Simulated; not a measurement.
# Sn_Sr in SrO (Fm-3m): charge-transition levels and formation energies

Wanted: the transition levels of a substitutional impurity in SrO (Fm-3m), from a cell of 54 host atoms with 1 Sr taken out and 1 Sn put in.

Calculated with an electronic-structure code; place-levels on r2SCAN runs: charge-transition levels and formation energies with image-charge correction and potential alignment at the atomic sites; PAW set soft_1.

**1. Starting point**

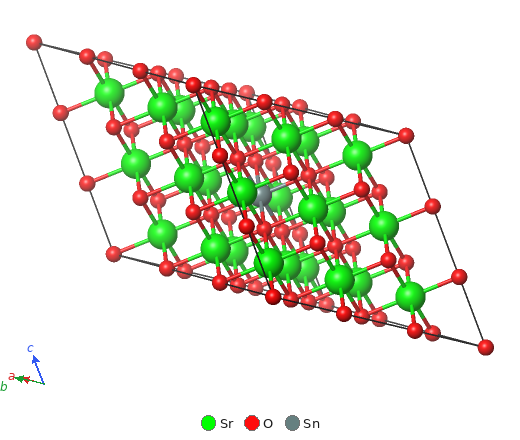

The starting structure, seen from a free direction (strontium green, oxygen red, tin teal). Bonds to atoms that aren't drawn are left out. Some periodic images of atoms are drawn too.

The cell holds 54 atoms: 26 Sr, 27 O and 1 Sn. Cell: a = 10.947 Å, b = 10.947 Å, c = 10.947 Å, α = 60.0°, β = 60.0°, γ = 60.0°. It derives from SrO (space group Fm-3m). Nearest the centre at fractional (0.500, 0.500, 0.500): Sn27 at 0.00 Å, O30 at 2.58 Å, O36 at 2.58 Å, O52 at 2.58 Å, O48 at 2.58 Å, O46 at 2.58 Å, O34 at 2.58 Å, Sr11 at 3.65 Å.

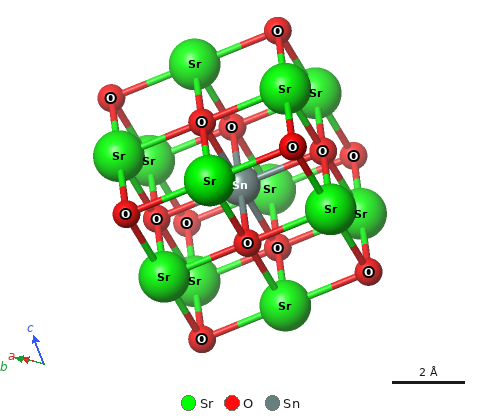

The atoms within 5 Å of the centre.

As a file:

```xyz
54
Lattice="0.0000 7.7404 7.7404 7.7404 0.0000 7.7404 7.7404 7.7404 0.0000" Properties=species:S:1:pos:R:3 pbc="T T T"
Sr    2.5801    2.5801    2.5801
O     0.0000    0.0000    0.0000
Sr    5.1603    5.1603    2.5801
O     2.5801    2.5801    0.0000
Sr    7.7404    7.7404    2.5801
O     5.1603    5.1603    0.0000
Sr    5.1603    2.5801    5.1603
O     2.5801    0.0000    2.5801
Sr    7.7404    5.1603    5.1603
O     5.1603    2.5801    2.5801
Sr   10.3205    7.7404    5.1603
O     7.7404    5.1603    2.5801
Sr    7.7404    2.5801    7.7404
O     5.1603    0.0000    5.1603
Sr   10.3205    5.1603    7.7404
O     7.7404    2.5801    5.1603
Sr   12.9007    7.7404    7.7404
O    10.3205    5.1603    5.1603
Sr    2.5801    5.1603    5.1603
O     0.0000    2.5801    2.5801
Sr    5.1603    7.7404    5.1603
O     2.5801    5.1603    2.5801
Sr    7.7404   10.3205    5.1603
O     5.1603    7.7404    2.5801
Sr    5.1603    5.1603    7.7404
O     2.5801    2.5801    5.1603
Sn    7.7404    7.7404    7.7404
O     5.1603    5.1603    5.1603
Sr   10.3205   10.3205    7.7404
O     7.7404    7.7404    5.1603
Sr    7.7404    5.1603   10.3205
O     5.1603    2.5801    7.7404
Sr   10.3205    7.7404   10.3205
O     7.7404    5.1603    7.7404
Sr   12.9007   10.3205   10.3205
O    10.3205    7.7404    7.7404
Sr    2.5801    7.7404    7.7404
O     0.0000    5.1603    5.1603
Sr    5.1603   10.3205    7.7404
O     2.5801    7.7404    5.1603
Sr    7.7404   12.9007    7.7404
O     5.1603   10.3205    5.1603
Sr    5.1603    7.7404   10.3205
O     2.5801    5.1603    7.7404
Sr    7.7404   10.3205   10.3205
O     5.1603    7.7404    7.7404
Sr   10.3205   12.9007   10.3205
O     7.7404   10.3205    7.7404
Sr    7.7404    7.7404   12.9007
O     5.1603    5.1603   10.3205
Sr   10.3205   10.3205   12.9007
O     7.7404    7.7404   10.3205
Sr   12.9007   12.9007   12.9007
O    10.3205   10.3205   10.3205
```

Known beforehand: the electronic dielectric constant, 3.86, and the static one, 21.43, computed on the host (DFPT, PBEsol, on the r2SCAN cell), and a cell off the functional's own equilibrium shifts the ionic part.

The cell's shortest repeat is 10.9 Å.

**2. What was run first**

A transition level is the Fermi level at which two charge states cost the same, so each charge needs its own total energy, at its own relaxed structure.

Random displacements of about 0.05 Å break the site symmetry at the start, so that the relaxation can reach a distorted minimum if there is one. Forces are taken at one point at (¼, ¼, ¼). The cell holds 1 electron more than the neutral one, with a uniform background that keeps it neutral on the whole. The electron count is odd, so at least one spin is unpaired; this run locks the moment at 1 μB.

The sampling was tested on the host first: at the k-points planned (1x1x1 shifted 0.25 0.25 0.25) its energy lies 0.003 eV an atom from the dense-mesh value, under the bound of 0.02 eV set for this test; that bounds the host's error, not the defect's.

One of the inputs; charge, spin and start change from state to state.

Input file qm1_M1.relax/input.yaml:

```yaml
crystal:
  lattice:
    - [0.0, 2.58013597, 2.58013597]
    - [2.58013597, 0.0, 2.58013597]
    - [2.58013597, 2.58013597, 0.0]
  atoms:
    - { symbol: Sr, position: [0.5, 0.5, 0.5] }
    - { symbol: O, position: [0.0, 0.0, 0.0] }
  supercell: [3, 3, 3]
  defects: [{ substitution: { at: 26, symbol: Sn } }]
total_charge: -1
basis:
  ecutwfc: 500
  xc_grid: 2
hamiltonian:
  xc: r2scan
  pseudopotentials: { kind: paw, paw: { folder: soft_1 } }
kpoints:
  mp_grid: { grid: [1, 1, 1], shift: [0.25, 0.25, 0.25] }
magnetization:
  spin_polarized: true
  initial_magnetization: 1
  spin_locking: { lock_magnetization: hard }
scf:
  occupations: { method: fixed }
  max_iter: 100
output:
  forces: true
  charged_corrections: { epsilon: 3.86, static_epsilon: 21.43 }
relax:
  f_tol: 0.02
  max_steps: 80
  random_displacement: { amplitude: 0.05, seed: 3531 }
checkpoint:
  write: "../qm1_M1.relax.run"
  compress: false
  write_wavefunctions: true
  write_every: 100000
```

The run is started by

```
$ dft run input.yaml --threads 4 --pin off --max-ram 15073MiB --backend cpu --events-out ev --progress --plain --runs-dir out
```

The relaxed structure is kept and the sampling changed to a 2×2×2 shifted mesh.

The run of this state that the levels use, under r2SCAN:

Input file qm1_M1.point/input.yaml:

```yaml
crystal:
  checkpoint: "../qm1_M1.relax.run"
  host: checkpoint
total_charge: -1
basis:
  ecutwfc: 500
  xc_grid: 2
hamiltonian:
  xc: r2scan
  pseudopotentials: { kind: paw, paw: { folder: soft_1 } }
kpoints:
  mp_grid: { grid: [2, 2, 2], shift: [0.5, 0.5, 0.5] }
magnetization:
  spin_polarized: true
  initial_magnetization: 1
  spin_locking: { lock_magnetization: hard }
scf:
  occupations: { method: fermi_dirac, width: 0.01 }
  max_iter: 100
output:
  forces: true
  eigenvalues: true
  charged_corrections:
    epsilon: 3.86
    static_epsilon: 21.43
    defect_position: [0.5, 0.5, 0.5]
  eigenstates: { localisation: true }
  populations: true
  efg: {}
checkpoint:
  read: "../qm1_M1.relax.run"
  write: "../qm1_M1.point.run"
  compress: false
  write_wavefunctions: false
  write_every: 100000
```

Relaxations under r2SCAN at one point at (¼, ¼, ¼); times on 4 threads of Arm Neoverse V1, shared host:

| charge | moment (μB) | occupations | outcome | steps | largest displacement against the far atoms (Å) | time |
| --- | --- | --- | --- | --- | --- | --- |
| −1 | 1 | fixed | converged | 13 | 0.34 | 12 min |
| 0 | 0 | fixed | converged | 9 | 0.33 | 3.3 min |
| +1 | 1 | fixed | converged | 9 | 0.31 | 7.1 min |
| +2 | 0 | fixed | converged | 6 | 0.40 | 2.4 min |

Single points under r2SCAN at a 2×2×2 shifted mesh; times on 4 threads of Arm Neoverse V1, shared host:

| charge | moment (μB) | occupations | outcome | time |
| --- | --- | --- | --- | --- |
| −1 | 1 | fermi-dirac | converged | 5.4 min |
| 0 | 0 | fermi-dirac | converged | 2.2 min |
| +1 | 1 | fermi-dirac | converged | 5.6 min |
| +2 | 0 | fermi-dirac | converged | 2.2 min |

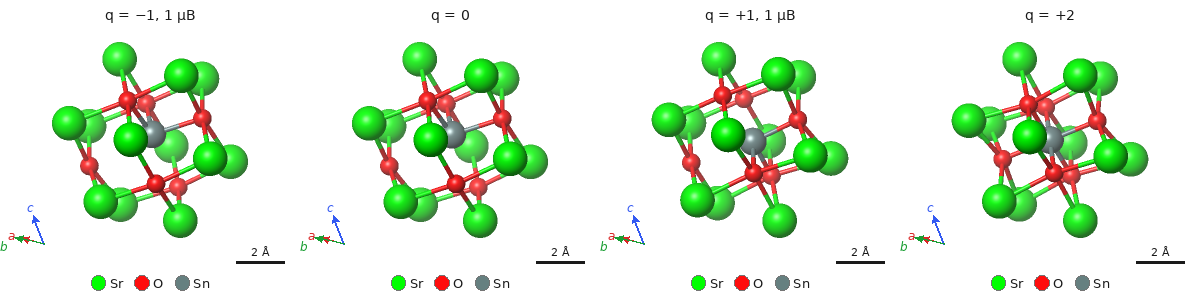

The structures near the centre after relaxation with r2SCAN, by charge.

Distances (Å) from Sn27 to the nearest atoms after relaxation with r2SCAN:

| charge | moment (μB) | 1. | 2. | 3. | 4. | 5. | 6. |
| --- | --- | --- | --- | --- | --- | --- | --- |
| −1 | 1 | O 2.26 | O 2.26 | O 2.26 | O 3.01 | O 3.01 | O 3.01 |
| 0 | 0 | O 2.26 | O 2.26 | O 2.26 | O 3.00 | O 3.00 | O 3.00 |
| +1 | 1 | O 2.15 | O 2.15 | O 2.15 | O 2.79 | O 2.79 | O 2.80 |
| +2 | 0 | O 2.18 | O 2.18 | O 2.18 | O 2.18 | O 2.18 | O 2.18 |

**3. place-levels, r2SCAN**

A charged cell interacts with its images and the background, and its potential has another zero than the host's. place-levels removes the first by a point-charge model, screened by the static dielectric constant since the ions have relaxed around the charge, and the second by comparing potentials at atoms far from the defect.

The host is a run of the defect-free crystal in the same cutoffs, grids and k-points, so that basis and sampling errors cancel in part in the differences. Its band edges come from a run of the primitive cell that searches the zone for them. Chemical potentials are energies per atom of Sr (fcc) and Sn (alpha-Sn (diamond)), run with the same functional and cutoff.

Input file levels.point.yaml:

```yaml
host:
  run: host.point.run
  levels_from: { run: edges.point.run }
states: [qm1_M1.point.run, q0.point.run, qp1_M1.point.run, qp2.point.run]
geometry_from:
  qm1_M1.point.run: qm1_M1.relax.run
  q0.point.run: q0.relax.run
  qp1_M1.point.run: qp1_M1.relax.run
  qp2.point.run: qp2.relax.run
chemical_potentials:
  Sr:
    energy: -3555.131429
    dataset: "<sha256 of the dataset>"
  Sn:
    energy: -6038.703821
    dataset: <sha256 of the dataset>
epsilon: 3.86
static_epsilon: 21.43
vertical:
  - { from: qm1_M1.point.run, to: qm1_M1.point_neutral.run }
  - { from: qp1_M1.point.run, to: qp1_M1.point_neutral.run }
  - { from: qp2.point.run, to: qp2.point_neutral.run }
```

The run is started by

```
$ dft place-levels levels.point.yaml -- --threads 4 --pin off --max-ram 15073MiB
```

Numbers of over 12 decimals in the logs are rounded to 6 here.

Log:

```text
[... repeated set-up lines and file paths are left out, and long positions are rounded to six places ...]
(+2/+1) 2.464 eV above the valence edge, 1.334 eV under the conduction edge; not on the lower envelope
(+1/0) 1.580 eV above the valence edge, 2.219 eV under the conduction edge; not on the lower envelope
(0/-1) 3.834 eV above the valence edge (+4.223 eV without the band-filling correction), in the conduction band
(+2/0) 2.022 eV above the valence edge, 1.777 eV under the conduction edge: charges between them are lowest nowhere
formation energy of charge +2: +0.031 eV with the Fermi level at the valence edge
formation energy of charge +1: +2.496 eV with the Fermi level at the valence edge
formation energy of charge 0: +4.076 eV with the Fermi level at the valence edge
formation energy of charge -1: +7.910 eV with the Fermi level at the valence edge
vertical -1 to 0: no energy, since no alignment is typed
  the change from vertical[0].from (qm1_M1.point.run) to vertical[0].to (qm1_M1.point_neutral.run): by its potential at epsilon 3.86 it stands at 0.037 0.038 0.863, with an rms radius of about 6.2 Å (3.5 3.5 3.6 Å across the planes of the cell's vectors); [...]
vertical +1 to 0: no energy, since no alignment is typed
  the change from vertical[1].from (qp1_M1.point.run) to vertical[1].to (qp1_M1.point_neutral.run): by its potential at epsilon 3.86 it stands at 0.506 0.506 0.505, with an rms radius of about 2.6 Å (1.5 1.5 1.5 Å across the planes of the cell's vectors); [...]
vertical +2 to 0: no energy, since no alignment is typed
  the change from vertical[2].from (qp2.point.run) to vertical[2].to (qp2.point_neutral.run): by its potential at epsilon 3.86 it stands at 0.500 0.501 0.500, with an rms radius of about 5.3 Å (3.1 3.1 3.1 Å across the planes of the cell's vectors); [...]
  edges by r2scan of host.levels_from (edges.point.run), its mesh sampled to repeats of 32.84 Å (the valence edge +0.086 eV and the conduction edge -0.223 eV from those of the host's own run), gap 3.799 eV; the host is sampled to repeats of 21.89 Å
  the defect's cells are sampled to repeats of 21.89 Å, like sampling
  charge +2: -113929.5198 eV with its correction of +0.467 eV, at epsilon 21.43, aligned at sites: +0.0345 eV, mean over 21 atomic sites at or beyond 5.47 Å from the defect at [0.5000, 0.5000, 0.5000], with +0.000000 for the charge's moments and without [...]
  charge +1: -113919.5396 eV with its correction of +0.135 eV, at epsilon 21.43, aligned at sites: +0.0357 eV, mean over 21 atomic sites at or beyond 5.47 Å from the defect at [0.5000, 0.5000, 0.5000], with +0.000000 for the charge's moments and without [...]
  charge 0: +0.000 eV for its dipole among its images, +0.062 omitted
  charge -1: -113898.7049 eV with its correction of +0.064 eV, at epsilon 21.43, aligned at sites: +0.0351 eV, mean over 21 atomic sites at or beyond 5.47 Å from the defect at [0.5000, 0.5000, 0.5000], with +0.000000 for the charge's moments and without [...]
  states[0] (qm1_M1.point.run): levels filled in part (TS 0.001 eV): its energy is of no whole electron's
  of states[3] (qp2.point.run): it parts from the run at its places by a charge that spreads by about 3.1 Å along one vector (1.5 Å or more is wide), by its potential at epsilon 3.86, taken for that of held ions (one typed too small widens it), where the cell [...]
  of states[2] (qp1_M1.point.run): its alignment with the host at atomic sites is doubtful: the cell is too small to show whether the defect's potential has decayed: take a larger one; stability_check_not_made
  of states[1] (q0.point.run): its alignment with the host at atomic sites is doubtful: the cell is too small to show whether the defect's potential has decayed: take a larger one; [...]
  of states[0] (qm1_M1.point.run): it parts from the run at its places by a charge that spreads by about 3.6 Å along one vector (1.5 Å or more is wide), by its potential at epsilon 3.86, taken for that of held ions (one typed too small widens it), where the [...]
  vertical[0].from (qm1_M1.point.run): levels filled in part (TS 0.001 eV): its energy is of no whole electron's
  of vertical[0].from (qm1_M1.point.run): its moments are held at its close (magnetization.spin_locking), by a field of 0.090 eV a Bohr magneton, and its energy and levels are of the state that this holds: a run that lets them go can end lower; [...]
  of vertical[1].from (qp1_M1.point.run): stability_check_not_made
  of vertical[2].from (qp2.point.run): it parts from the run at its places by a charge that spreads by about 3.1 Å along one vector (1.5 Å or more is wide), by its potential at epsilon 3.86, taken for that of held ions (one typed too small widens it), where [...]
  vertical[2].to (qp2.point_neutral.run): levels filled in part (TS 0.014 eV): its energy is of no whole electron's
```

Wall time 0.51 s (4 threads of Arm Neoverse V1, shared host).

Levels between the charges placed, in eV above the valence top:

|  | gap (eV) | (+2/+1) | (+1/0) | (0/−1) |
| --- | --- | --- | --- | --- |
| r2SCAN | 3.80 | 2.46 | 1.58 | 3.83 |

Corrections by state:

| charge | moment (μB) | image terms and alignment (eV) | band filling (eV) | ε used | over the lowest of its charge, as the program ranks them, band filling apart (eV) |
| --- | --- | --- | --- | --- | --- |
| +2 | 0.0 | 0.467 | - | 21.43 | 0.000 |
| +1 | 1.0 | 0.135 | - | 21.43 | 0.000 |
| 0 | 0.0 | 0.000 | - | - | 0.000 |
| −1 | 1.0 | 0.064 | -0.389 | 21.43 | 0.000 |

The charged structures listed were also run neutral, and place-levels reads from each pair, by the potential or the spins, how wide the charge is by which they differ; that can be the carrier of either run.

| charge | rms radius (Å) | spread where it is widest against the cell (Å) | wide from (Å) | reading |
| --- | --- | --- | --- | --- |
| +2 | 5.3 | 3.08 | 1.55 | wide |
| +1 | 2.6 | 1.47 | 1.55 | narrow |
| −1 | 6.2 | 3.63 | 1.55 | wide |

The neutral runs of these pairs need not share the spin of the lowest neutral state, and very wide values only mean spread over the cell.

From the program's caveats on the states, each cut to its opening words:

- charge +2: it parts from the run at its places by a charge that spreads by about 3.1 Å along one vector (1.5 Å or more is wide), by its potential at epsilon 3.86, taken [...]
- charge +2, +1 (1 μB), 0, −1 (1 μB): its alignment with the host at atomic sites is doubtful: the cell is too small to show whether the defect's potential has decayed: take a larger one
- charge +1 (1 μB), −1 (1 μB): flagged: stability check not made
- charge 0: the far atoms show a dipole or second moment of the defect's charge, for which the correction takes or leaves out 0.062 eV: further moments aren't read, and [...]
- charge −1 (1 μB): it parts from the run at its places by a charge that spreads by about 3.6 Å along one vector (1.5 Å or more is wide), by its potential at epsilon 3.86, taken [...]
- charge −1 (1 μB): a band-filling correction moves a carrier to the host's band edge, which changes its energy by -0.389 eV
- charge −1 (1 μB): the far atoms show a dipole or second moment of the defect's charge, for which the correction takes or leaves out 0.064 eV: further moments aren't read, and [...]
- charge −1 (1 μB): its moments are held at its close (magnetization.spin_locking), by a field of 0.090 eV a Bohr magneton, and its energy and levels are of the state that this [...]

The host's formation energy from the elements is -2.976 eV per atom; it sets how far the chemical potentials can move.

(Continued in part 2 of 2.)

[Logs are printed without paths, hosts, clocks, repeated set-up lines and the standing remarks that a program may print on its own settings, such as how far it seeks lower states.]

[Hosts, paths, dates, database ids (printed as entryN), source tags and the programs' standing remarks are cut or masked in the printed files.]

[Where a table of states has a column of steps, it counts the stored structures, which are thinned; the runs took as many ionic steps or more.]

[A defect's name tells the site on which it was built; relaxed atoms can leave that site.]

[For some hosts the program warned that the k-mesh of the response run may be too coarse for force constants and the static dielectric constant; such warnings are not shown here.]
